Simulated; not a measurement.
# Be3N2 (P6_3/mmc): H_i (antibonding, by N), q = 0

Aim: the structure, spin and electronic states of H_i (antibonding, by N) in Be3N2 (P6_3/mmc) with charge 0. The model is a cell of 120 host atoms with 1 H put in.

Calculated with an electronic-structure code; plane-wave PAW DFT, PBEsol and r2SCAN; relaxation and single points of a defect supercell.

### 1. The structure

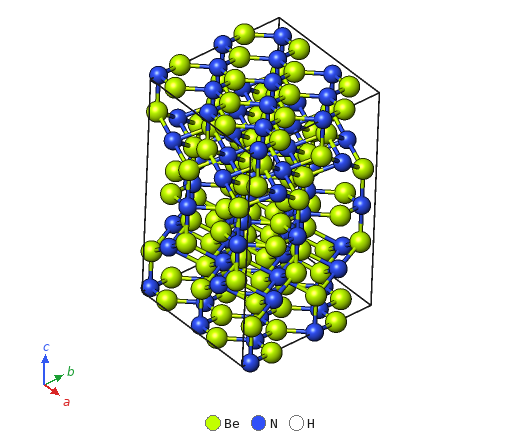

Start, viewed slightly off an axis; beryllium green, nitrogen blue, hydrogen white. H lies hidden behind other atoms in this view. Some periodic images of atoms are drawn too.

The cell holds 121 atoms: 72 Be, 48 N and 1 H. Cell: a = 9.829 Å, b = 9.829 Å, c = 9.710 Å, α = 90.0°, β = 90.0°, γ = 120.0°. It derives from Be3N2 (space group P6_3/mmc). Nearest the centre at fractional (0.500, 0.771, 0.750): H121 at 0.00 Å, N118 at 1.03 Å, Be107 at 1.43 Å, Be48 at 1.43 Å, Be97 at 1.96 Å, Be94 at 1.96 Å, N60 at 2.01 Å, N89 at 2.01 Å.

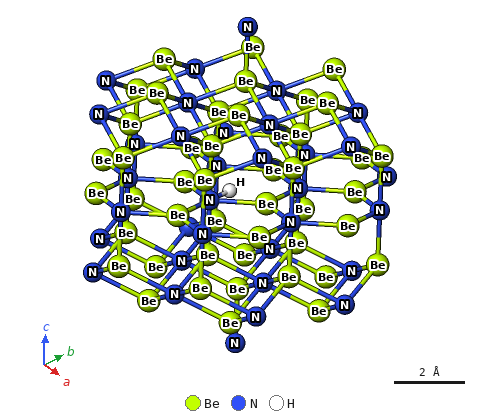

The atoms within 5 Å of the centre.

Known beforehand: the electronic dielectric constant, (4.54, 4.54, 5.47), and the static one, (11.71, 11.71, 32.82), from a response run on this crystal (DFPT, PBEsol) at that run's own cell.

The cell's shortest repeat is 9.7 Å.

The run is spin-polarised, with the moment locked to 1 μB.

### 2. Relaxing the atoms, PBEsol

Each atom starts 0.05 Å or so off its site in a random direction: a symmetric start keeps its symmetry, and would miss off-centre moves and Jahn–Teller distortions. Forces are taken at one point at (¼, ¼, ¼). The electron count is odd, so at least one spin is unpaired; this run locks the moment at 1 μB.

Input file q0_M1.relax/input.yaml:

```yaml
crystal:
  lattice:
    - [4.25594168, 2.45716908, 0.0]
    - [-4.25594168, 2.45716908, 0.0]
    - [0.0, 0.0, 9.71005664]
  atoms:
    - { symbol: Be, position: [0.0, 0.66666667, 0.07824696] }
    - { symbol: Be, position: [0.33333333, 0.33333333, 0.07824696] }
    - { symbol: Be, position: [0.66666667, 0.0, 0.07824696] }
    - { symbol: Be, position: [0.0, 0.33333333, 0.57824696] }
    - { symbol: Be, position: [0.33333333, 0.0, 0.57824696] }
    - { symbol: Be, position: [0.66666667, 0.66666667, 0.57824696] }
    - { symbol: Be, position: [0.0, 0.33333333, 0.92175304] }
    - { symbol: Be, position: [0.33333333, 0.0, 0.92175304] }
    - { symbol: Be, position: [0.66666667, 0.66666667, 0.92175304] }
    - { symbol: Be, position: [0.0, 0.66666667, 0.42175304] }
    - { symbol: Be, position: [0.33333333, 0.33333333, 0.42175304] }
    - { symbol: Be, position: [0.66666667, 0.0, 0.42175304] }
    - { symbol: Be, position: [0.0, 0.0, 0.25] }
    - { symbol: Be, position: [0.33333333, 0.66666667, 0.25] }
    - { symbol: Be, position: [0.66666667, 0.33333333, 0.25] }
    - { symbol: Be, position: [0.0, 0.0, 0.75] }
    - { symbol: Be, position: [0.33333333, 0.66666667, 0.75] }
    - { symbol: Be, position: [0.66666667, 0.33333333, 0.75] }
    - { symbol: "N", position: [0.0, 0.0, 0.0] }
    - { symbol: "N", position: [0.33333333, 0.66666667, 0.0] }
    - { symbol: "N", position: [0.66666667, 0.33333333, 0.0] }
    - { symbol: "N", position: [0.0, 0.0, 0.5] }
    - { symbol: "N", position: [0.33333333, 0.66666667, 0.5] }
    - { symbol: "N", position: [0.66666667, 0.33333333, 0.5] }
    - { symbol: "N", position: [0.0, 0.66666667, 0.25] }
    - { symbol: "N", position: [0.33333333, 0.33333333, 0.25] }
    - { symbol: "N", position: [0.66666667, 0.0, 0.25] }
    - { symbol: "N", position: [0.0, 0.33333333, 0.75] }
    - { symbol: "N", position: [0.33333333, 0.0, 0.75] }
    - { symbol: "N", position: [0.66666667, 0.66666667, 0.75] }
  supercell: [2, 2, 1]
  defects: [{ interstitial: { symbol: H, position: [0.5, 0.7713, 0.75] } }]
basis:
  ecutwfc: 420
  xc_grid: 2
hamiltonian:
  xc: pbesol
kpoints:
  mp_grid: { grid: [1, 1, 1], shift: [0.25, 0.25, 0.25] }
magnetization:
  spin_polarized: true
  initial_magnetization: 1
  spin_locking: { lock_magnetization: hard }
scf:
  occupations: { method: fixed }
  max_iter: 100
output:
  forces: true
  charged_corrections:
    epsilon: [4.54, 4.54, 5.47]
    static_epsilon: [11.71, 11.71, 32.82]
relax:
  f_tol: 0.02
  max_steps: 80
  random_displacement: { amplitude: 0.05, seed: 8479 }
checkpoint:
  write: "../q0_M1.relax.run"
  compress: false
  write_wavefunctions: true
  write_every: 100000
```

Launch:

```
> dft run input.yaml --threads 4 --pin off --max-ram 7536MiB --backend cpu --events-out ev --progress --plain --runs-dir out
```

Numbers of over 12 decimals in the logs are rounded to 6 here.

What it wrote:

```text
[... repeated set-up lines and file paths are left out, and long positions are rounded to six places ...]
Engine: dft, aarch64-unknown-linux-gnu
Pseudopotentials: kind: paw
Pseudopotential: Be, paw, valence charge 2, recommended cutoff 420 eV (normal), Be.paw
Pseudopotential: N, paw, valence charge 5, recommended cutoff 420 eV (normal), N.paw
Pseudopotential: H, paw, valence charge 1, recommended cutoff 420 eV (normal), H.paw
Functional definition: PBEsol
  exchange = pbesol_x
  correlation = pbesol_c
Crystal: 121 atoms, lattice volume = 812.349 Å³
Basis set: ecut = 420 eV, 15933 PW (Γ), exchange–correlation on 144×144×144 points (8 copies of the dense FFT grid, shifted against one another)
Bands: 314, of which v1, the nominal top of the filled ones, is band 193 counted from 1 (192 counted from 0)
Symmetry: 1 space group operations
k-points: 1
Non-local potential: Be, projectors of the file, l = 0: 2, l = 1: 2, l = 2: 1
Non-local potential: N, projectors of the file, l = 0: 2, l = 1: 2, l = 2: 1
Non-local potential: H, projectors of the file, l = 0: 2, l = 1: 1
PAW form: soft (Blöchl's): semilocal exchange-correlation on the pseudo side does not see the compensation charge
PAW frozen core: Be, regenerated for the run's functional, and the local potential with it (the file was generated under x = pbe(κ = 0.804, μ = 0.219515), c = pbe(β = 0.066725))
PAW frozen core: N, regenerated for the run's functional, and the local potential with it (the file was generated under x = pbe(κ = 0.804, μ = 0.219515), c = pbe(β = 0.066725))
PAW one-centre angular grid: Be, 110 points (default); XC on 64 Gauss nodes
PAW one-centre angular grid: N, 110 points (default); XC on 64 Gauss nodes
PAW one-centre angular grid: H, 110 points (default); XC on 64 Gauss nodes
Initial density: superposition of atomic densities (chi_scale 0.1, normalization cell, long waves kept (reshape's long-wave potential 0.05 eV rms))
Starting moments: Σ|m| = 1 μB on 121 of 121 sites
Initial wavefunctions: pseudopotential atomic-orbital guess
Functional: x = pbesol(κ = 0.804, μ = 0.123457), c = pbesol(β = 0.046)
SCF iter   1: F=—  HF=-24855.473821 eV  |F-HF|=—  |Δ(HF+E_count)|=         —  Δρ=5.95e-2 (↑5.87e-2 ↓5.95e-2)  dr2=1.31e2  dr2_m=7.04e-3  M=1.000 μB ∫|m|=1.000 μB  β_m=0.30  ethr=3.10e-3  ⟨swp⟩=6.0  Hψ=2336  notcnv=0  defer=236
preconditioner: auto → Resta (q_TF=auto, 2.409 Å⁻¹)  ε∞=3.4  [insulator: Δε(μ)=0.083 eV  Ē_g=16.430 eV  n_scr=198 (ndim 8)  ℏωp=25.6 eV  f_vac=0.000  ε∞_Penn≈3.4]
spin=Collinear: Resta preconditioning applied to the charge; magnetization (m = ρ↑ − ρ↓) channel mixes plain (no charge-response kernel on spin).
SCF iter   2: F=—  HF=-24824.818689 eV  |F-HF|=—  |Δ(HF+E_count)|=    3.07e1  Δρ=3.10e-2 (↑3.03e-2 ↓3.10e-2)  dr2=3.56e1  dr2_m=5.51e-3  M=1.000 μB ∫|m|=1.006 μB  β_m=0.45  ethr=3.10e-3  ⟨swp⟩=2.0  Hψ=1047  notcnv=0  defer=234
SCF iter   3: F=—  HF=-24815.341411 eV  |F-HF|=—  |Δ(HF+E_count)|=    9.48e0  Δρ=1.22e-2 (↑1.22e-2 ↓1.22e-2)  dr2=3.00e0  dr2_m=1.87e-3  M=1.000 μB ∫|m|=1.055 μB  β_m=0.71  ethr=3.10e-3  ⟨swp⟩=2.0  Hψ=917  notcnv=0  defer=234
SCF iter   4: F=—  HF=-24814.862848 eV  |F-HF|=—  |Δ(HF+E_count)|=   4.79e-1  Δρ=1.37e-3 (↑1.37e-3 ↓1.35e-3)  dr2=6.10e-2  dr2_m=1.12e-4  M=1.000 μB ∫|m|=1.107 μB  β_m=0.71  ethr=7.80e-4  ⟨swp⟩=2.0  Hψ=648  notcnv=0  defer=239
SCF iter   5: F=—  HF=-24814.864884 eV  |F-HF|=—  |Δ(HF+E_count)|=   2.04e-3  Δρ=5.91e-4 (↑5.59e-4 ↓5.91e-4)  dr2=8.95e-3  dr2_m=3.43e-5  M=1.000 μB ∫|m|=1.112 μB  β_m=0.73  ethr=1.58e-5  ⟨swp⟩=3.0  Hψ=797  notcnv=0  defer=239
SCF iter   6: F=—  HF=-24814.865533 eV  |F-HF|=—  |Δ(HF+E_count)|=   6.49e-4  Δρ=1.91e-4 (↑1.91e-4 ↓1.78e-4)  dr2=6.85e-4  dr2_m=4.50e-6  M=1.000 μB ∫|m|=1.116 μB  β_m=0.82  ethr=2.32e-6  ⟨swp⟩=2.0  Hψ=893  notcnv=0  defer=239
SCF iter   7: F=—  HF=-24814.865768 eV  |F-HF|=—  |Δ(HF+E_count)|=   2.35e-4  Δρ=4.58e-5 (↑4.58e-5 ↓4.51e-5)  dr2=6.68e-5  dr2_m=2.46e-7  M=1.000 μB ∫|m|=1.116 μB  β_m=0.77  ethr=1.78e-7  ⟨swp⟩=2.0  Hψ=739  notcnv=0  defer=239
SCF iter   8: F=—  HF=-24814.865761 eV  |F-HF|=—  |Δ(HF+E_count)|=   6.85e-6  Δρ=1.85e-5 (↑1.85e-5 ↓1.75e-5)  dr2=9.49e-6  dr2_m=4.83e-8  M=1.000 μB ∫|m|=1.117 μB  β_m=0.74  ethr=2.60e-9  ⟨swp⟩=4.5  Hψ=1639  notcnv=0
SCF iter   9: F=-24814.865760 eV  HF=-24814.865760 eV  |F-HF|=7.66e-8  |Δ(HF+E_count)|=   1.17e-6  Δρ=4.77e-6 (↑4.77e-6 ↓4.15e-6)  dr2=4.79e-7  dr2_m=5.38e-9  M=1.000 μB ∫|m|=1.117 μB  ethr=2.46e-9  ⟨swp⟩=3.0  Hψ=1310  notcnv=0
SCF 1 converged in 9 iterations: F = -24814.865760 eV  dr2 = 4.79e-7
  greatest PAW one-centre occupation: 0.800 electrons in one spin orbital (limit 2), on the N atom at site 117 (counted from 0), in its partial waves of l = 0
relax step   1: F+E_penalty+E_count = -24814.86576017 eV  Δ(F+E_penalty+E_count) = +0.000e0 eV  max|allowed force component| = 3.946e0 eV/Å  Δτ_max = 0.0000 Å  (9 SCF iters, dr2 threshold 1.00e-5 eV, accepted)
[... the SCF cycles and remarks between the steps are left out from here to the last step ...]
relax step   2: F+E_penalty+E_count = -24817.15293010 eV  Δ(F+E_penalty+E_count) = -2.287e0 eV  max|allowed force component| = 2.366e0 eV/Å  Δτ_max = 0.0811 Å  (5 SCF iters, dr2 threshold 1.00e-4 eV, accepted)
relax step   3: F+E_penalty+E_count = -24818.20821565 eV  Δ(F+E_penalty+E_count) = -1.055e0 eV  max|allowed force component| = 2.798e-1 eV/Å  Δτ_max = 0.2000 Å  (6 SCF iters, dr2 threshold 1.00e-4 eV, accepted)
relax step   4: F+E_penalty+E_count = -24818.33074809 eV  Δ(F+E_penalty+E_count) = -1.225e-1 eV  max|allowed force component| = 2.596e-1 eV/Å  Δτ_max = 0.2000 Å  (7 SCF iters, dr2 threshold 4.89e-6 eV, accepted)
relax step   5: F+E_penalty+E_count = -24818.39515455 eV  Δ(F+E_penalty+E_count) = -6.441e-2 eV  max|allowed force component| = 9.584e-2 eV/Å  Δτ_max = 0.0863 Å  (6 SCF iters, dr2 threshold 4.21e-6 eV, accepted)
relax step   6: F+E_penalty+E_count = -24818.40222071 eV  Δ(F+E_penalty+E_count) = -7.066e-3 eV  max|allowed force component| = 1.165e-1 eV/Å  Δτ_max = 0.0174 Å  (6 SCF iters, dr2 threshold 1.25e-6 eV, accepted)
relax step   7: F+E_penalty+E_count = -24818.40435307 eV  Δ(F+E_penalty+E_count) = -2.132e-3 eV  max|allowed force component| = 8.127e-2 eV/Å  Δτ_max = 0.0360 Å  (5 SCF iters, dr2 threshold 1.85e-6 eV, accepted)
relax step   8: F+E_penalty+E_count = -24818.40911868 eV  Δ(F+E_penalty+E_count) = -4.766e-3 eV  max|allowed force component| = 8.826e-2 eV/Å  Δτ_max = 0.0252 Å  (6 SCF iters, dr2 threshold 3.21e-6 eV, accepted)
relax step   9: F+E_penalty+E_count = -24818.41714865 eV  Δ(F+E_penalty+E_count) = -8.030e-3 eV  max|allowed force component| = 2.015e-1 eV/Å  Δτ_max = 0.0622 Å  (7 SCF iters, dr2 threshold 3.79e-6 eV, accepted)
relax step  10: F+E_penalty+E_count = -24818.44852047 eV  Δ(F+E_penalty+E_count) = -3.137e-2 eV  max|allowed force component| = 9.076e-1 eV/Å  Δτ_max = 0.1957 Å  (6 SCF iters, dr2 threshold 4.06e-5 eV, accepted)
relax step  11: F+E_penalty+E_count = -24818.50364435 eV  Δ(F+E_penalty+E_count) = -5.512e-2 eV  max|allowed force component| = 8.333e-1 eV/Å  Δτ_max = 0.0692 Å  (5 SCF iters, dr2 threshold 1.00e-4 eV, accepted)
relax step  12: F+E_penalty+E_count = -24818.50731467 eV  Δ(F+E_penalty+E_count) = -3.670e-3 eV  max|allowed force component| = 1.057e0 eV/Å  Δτ_max = 0.1956 Å  (5 SCF iters, dr2 threshold 1.00e-4 eV, accepted)
relax step  13: F+E_penalty+E_count = -24818.72392741 eV  Δ(F+E_penalty+E_count) = -2.166e-1 eV  max|allowed force component| = 6.478e-1 eV/Å  Δτ_max = 0.1942 Å  (6 SCF iters, dr2 threshold 1.00e-4 eV, accepted)
relax step  14: F+E_penalty+E_count = -24818.93258094 eV  Δ(F+E_penalty+E_count) = -2.087e-1 eV  max|allowed force component| = 3.409e-1 eV/Å  Δτ_max = 0.2000 Å  (5 SCF iters, dr2 threshold 1.00e-4 eV, accepted)
relax step  15: F+E_penalty+E_count = -24819.06827713 eV  Δ(F+E_penalty+E_count) = -1.357e-1 eV  max|allowed force component| = 3.453e-1 eV/Å  Δτ_max = 0.2000 Å  (6 SCF iters, dr2 threshold 3.22e-5 eV, accepted)
relax step  16: F+E_penalty+E_count = -24819.12552960 eV  Δ(F+E_penalty+E_count) = -5.725e-2 eV  max|allowed force component| = 7.593e-2 eV/Å  Δτ_max = 0.1749 Å  (5 SCF iters, dr2 threshold 3.30e-5 eV, accepted)
relax step  17: F+E_penalty+E_count = -24819.12999978 eV  Δ(F+E_penalty+E_count) = -4.470e-3 eV  max|allowed force component| = 2.658e-2 eV/Å  Δτ_max = 0.0276 Å  (7 SCF iters, accepted)
SCF iter   1: F=—  HF=-24819.130555 eV  |F-HF|=—  |Δ(HF+E_count)|=         —  Δρ=1.25e-4 (↑1.25e-4 ↓1.08e-4)  dr2=4.17e-4  dr2_m=2.10e-5  M=1.000 μB ∫|m|=1.054 μB  β_m=0.30  ethr=1.18e-6  ⟨swp⟩=5.0  Hψ=1166  notcnv=0  defer=239
SCF iter   2: F=—  HF=-24819.130504 eV  |F-HF|=—  |Δ(HF+E_count)|=   5.13e-5  Δρ=8.78e-5 (↑8.78e-5 ↓7.21e-5)  dr2=1.77e-4  dr2_m=1.13e-5  M=1.000 μB ∫|m|=1.054 μB  β_m=0.57  ethr=1.08e-7  ⟨swp⟩=1.0  Hψ=644  notcnv=0  defer=239
SCF iter   3: F=—  HF=-24819.130459 eV  |F-HF|=—  |Δ(HF+E_count)|=   4.46e-5  Δρ=1.97e-5 (↑1.97e-5 ↓1.68e-5)  dr2=8.58e-6  dr2_m=4.79e-7  M=1.000 μB ∫|m|=1.054 μB  β_m=0.60  ethr=4.61e-8  ⟨swp⟩=2.0  Hψ=688  notcnv=0  defer=230
SCF iter   4: F=—  HF=-24819.130388 eV  |F-HF|=—  |Δ(HF+E_count)|=   7.10e-5  Δρ=4.27e-6 (↑4.27e-6 ↓3.82e-6)  dr2=4.26e-7  dr2_m=1.03e-8  M=1.000 μB ∫|m|=1.054 μB  β_m=0.74  ethr=2.23e-9  ⟨swp⟩=2.0  Hψ=686  notcnv=0  defer=230
SCF iter   5: F=-24819.130388 eV  HF=-24819.130388 eV  |F-HF|=2.67e-9  |Δ(HF+E_count)|=   6.75e-8  Δρ=7.86e-7 (↑7.84e-7 ↓7.86e-7)  dr2=1.17e-8  dr2_m=5.42e-10  M=1.000 μB ∫|m|=1.054 μB  ethr=2.60e-11  ⟨swp⟩=3.5  Hψ=1407  notcnv=0
SCF 18 converged in 5 iterations: F = -24819.130388 eV  dr2 = 1.17e-8
relax step  18: F+E_penalty+E_count = -24819.13038809 eV  Δ(F+E_penalty+E_count) = -3.883e-4 eV  max|allowed force component| = 2.979e-3 eV/Å  Δτ_max = 0.0062 Å  (5 SCF iters, accepted)
NSCF: frozen V_eff on 1 k-points
the band table was solved once a step of the walk had ended and its energy, with any forces and stress, was formed, with the checks that follow a solve (3227 applications of the Hamiltonian). They found nothing against the state; [...]
SCF converged after 5 iterations
Magnetization: 1.0000 μB (193.0000 up, 192.0000 down)
Absolute magnetization: 1.0559 μB (∫|ρ↑−ρ↓|, with the PAW one-centre terms)
Spin contamination: 0.0017 ħ² per cell (⟨S²⟩ above its minimum at these occupations)
Per-site moments (μB) at R_I (Å): [(0.00039933, 0.687596), (0.000102533, 0.687613), (0.00119987, 0.687800), [... 118 left out ...]
Free energy (F): -24819.130388 eV
Harris-Foulkes:  -24819.130388 eV  (|F-HF|=2.67e-9)
Internal energy: -24819.130388 eV  (E = F + TS)
E sigma→0 (E₀):  -24819.130388 eV
Fermi energy:    9.010401 (↑ 9.010401, ↓ 7.715180) eV
--- Per-component energies (eV) ---
  E_band       = 685.861785
  E_kinetic    = 7990.331446
  E_local      = -9699.512250  (includes V_loc(G=0)·N_el)
  E_nonlocal   = 2522.070934
  E_hartree    = 3082.335428
  E_xc         = -4347.557127
  E_vxc        = -5249.294365  (∫ρ·V_xc dr)
  E_paw        = -10021.535431  (= ΣΔE_a)
  E_vpaw       = -1042.407655  (= ΣTr[D̂ρ^β])
  E_aug_tail   = 0.003530  (compensation charges beyond the density's cutoff)
  E_ewald      = -14347.301918
  E_core_change = 2.034999  (= ΣΔE_core)
  E_smearing   = -0.000000  (= −TS)
  E_closure    = -0.000000  (closes the sum)
  Σ components = -24819.130388   (vs F -24819.130388, Δ=0.00e0)
--- Forces (eV/Å), atoms counted from 1 ---
  atom   1  Be     0.00024353    -0.00008299     0.00081513
  atom   2  Be    -0.00012635     0.00013510     0.00007113
  [... 33 atoms left out ...]
  atom  36  Be    -0.00016704     0.00026792    -0.00014146
  [... 11 atoms left out ...]
  atom  48  Be     0.00057414     0.00054799     0.00060857
  [... 11 atoms left out ...]
  atom  60  N      0.00051417    -0.00049244     0.00248644
  [... 15 atoms left out ...]
  atom  76  Be     0.00098354    -0.00061627     0.00056362
  [... 12 atoms left out ...]
  atom  89  N      0.00060593     0.00003009     0.00183617
  [... 4 atoms left out ...]
  atom  94  Be     0.00020984     0.00003424    -0.00005255
  [... 2 atoms left out ...]
  atom  97  Be    -0.00178781     0.00066407    -0.00041962
  [... 9 atoms left out ...]
  atom 107  Be    -0.00018068    -0.00073375     0.00075149
  [... 10 atoms left out ...]
  atom 118  N     -0.00155762     0.00097738     0.00228325
  [... 2 atoms left out ...]
  atom 121  H     -0.00085806     0.00051252     0.00297832
  max |Σ_I F_I| component: 4.19e-5 eV/Å
--- Band table (eV) ---
  k-point 0 ↑: bands = ["-8.2011", "-7.9330", "-7.8915", "-7.8534", [... 306 left out ...] "19.5129", "19.5483", "19.6537", "19.6859"]
  k-point 0 ↓: bands = ["-8.1813", "-7.9038", "-7.8863", "-7.8400", [... 306 left out ...] "19.5248", "19.5583", "19.6733", "19.6934"]
--- Relaxed structure (18 steps of the walk, 18 accepted, 0 SCFs on fresh bases) ---
  F+E_penalty+E_count = -24819.13038809 eV   max|allowed force component| = 2.979e-3 eV/Å
  atoms:
    - { symbol: Be, position: [-0.000801, 0.332177, 0.077209] }
    - { symbol: Be, position: [0.166669, 0.166194, 0.077965] }
    [... 33 atoms left out ...]
    - { symbol: Be, position: [0.329551, 0.832859, 0.575294] }
    [... 11 atoms left out ...]
    - { symbol: Be, position: [0.332117, 0.665029, 0.733936] }
    [... 11 atoms left out ...]
    - { symbol: N, position: [0.331535, 0.832794, 0.746388] }
    [... 15 atoms left out ...]
    - { symbol: Be, position: [0.499921, 0.000612, 0.734214] }
    [... 12 atoms left out ...]
    - { symbol: N, position: [0.668291, 0.001208, 0.746349] }
    [... 4 atoms left out ...]
    - { symbol: Be, position: [0.499909, 0.662400, 0.575281] }
    [... 2 atoms left out ...]
    - { symbol: Be, position: [0.499887, 0.671286, 0.920164] }
    [... 9 atoms left out ...]
    - { symbol: Be, position: [0.667694, 0.832832, 0.734029] }
    [... 10 atoms left out ...]
    - { symbol: N, position: [0.499876, 0.664425, 0.746374] }
    [... 2 atoms left out ...]
    - { symbol: H, position: [0.499974, 0.832812, 0.858921] }
```

The job ended after 7.5 min (4 threads of Arm Neoverse V1, shared host; peak memory 3 GiB; 29 min of CPU time).

Relaxation path:

```
step  energy less that of the first step (eV)  largest force component (eV/Å)
   1                                   0.0000                          3.9459
   2                                  -2.2872                          2.3664
   3                                  -3.3425                          0.2798
   4                                  -3.4650                          0.2596
   5                                  -3.5294                          0.0958
   6                                  -3.5365                          0.1165
   7                                  -3.5386                          0.0813
   8                                  -3.5434                          0.0883
   9                                  -3.5514                          0.2015
  10                                  -3.5828                          0.9076
  11                                  -3.6379                          0.8333
  12                                  -3.6416                          1.0569
  13                                  -3.8582                          0.6478
  14                                  -4.0668                          0.3409
  15                                  -4.2025                          0.3453
  16                                  -4.2598                          0.0759
  17                                  -4.2642                          0.0266
  18                                  -4.2646                          0.0030
```

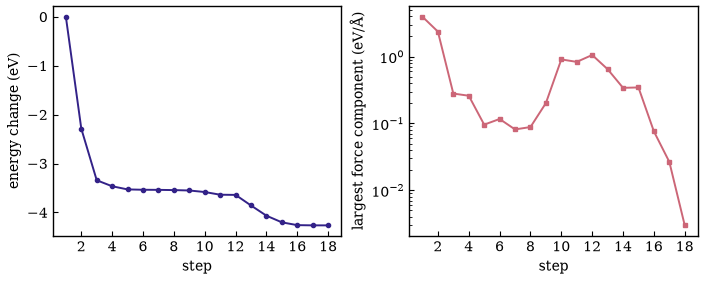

Energy and largest force along the relaxation.

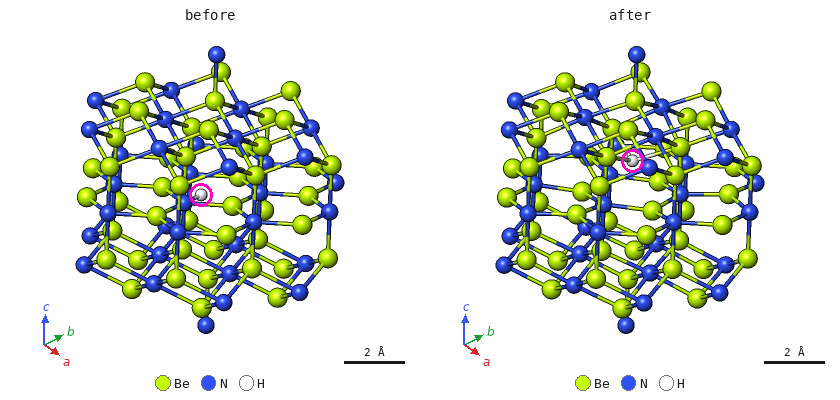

Before and after: the atoms that start within 5 Å of the centre. H121, which moves most, is ringed if it is among them.

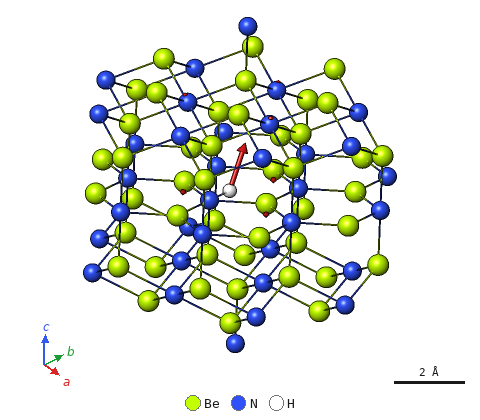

Displacements in the relaxation from the typed sites near the centre, scaled; the longest in the cell stands for 1.22 Å.

The atoms that moved most (Å, from the sites as typed, ahead of the random displacement):

```
 atom      dx      dy      dz  length
 H121  -0.523   0.302   1.057   1.217
 Be48   0.004  -0.014  -0.157   0.158
Be107   0.014   0.002  -0.156   0.157
 Be76  -0.005   0.003  -0.154   0.154
 Be45   0.004  -0.006  -0.101   0.102
Be104   0.008   0.000  -0.098   0.099
 Be73   0.001   0.000  -0.096   0.096
  N51   0.004  -0.028   0.078   0.083
```

The largest force component ends at 0.0030 eV/Å, within the tolerance of 0.02 eV/Å. The energy fell by 4.26 eV, counted from the randomly displaced start.

Neighbours of H121 at the end:

```
 atom  distance (Å)
 Be97         1.695
 Be39         1.696
 Be68         1.697
 N118         1.983
  N89         1.983
  N60         1.984
 Be76         2.046
Be107         2.046
 Be48         2.048
```

(Part 1 of 2 ends here.)

[Logs are printed without paths, hosts, clocks, repeated set-up lines and the standing remarks that a program may print on its own settings, such as how far it seeks lower states.]

[Hosts, paths, dates, database ids (printed as entryN), source tags and the programs' standing remarks are cut or masked in the printed files.]

[A defect's name tells the site on which it was built; relaxed atoms can leave that site.]

[For some hosts the program warned that the k-mesh of the response run may be too coarse for force constants and the static dielectric constant; such warnings are not shown here.]
